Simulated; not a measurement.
# KBr: thermal expansion from first principles

KBr in the cubic space group Fm3̄m, a = 6.609 Å. Computed with r²SCAN phonons from the program in the quasi-harmonic approximation.

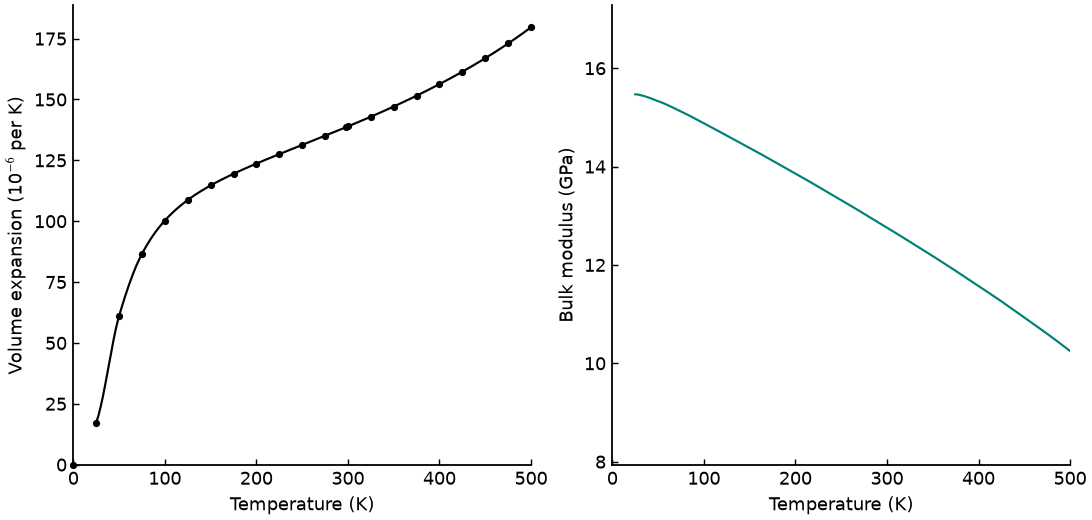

At 300 K the volume grows by 138.9 × 10⁻⁶ per kelvin, which is 46.3 × 10⁻⁶ for a length. The bulk modulus falls from 15.5 GPa near 0 K to 10.2 GPa at 500 K. The quasi-harmonic approximation behind this lets the phonons depend on the volume and on nothing else, which fails near melting.

Run time: 2.1 h on 4 threads of Arm Neoverse V1, shared host (DFPT phonons and thermal expansion, r2SCAN, KBr, 2 atoms, k-mesh 8×8×8, cutoff 580 eV, q-mesh 4×4×4).
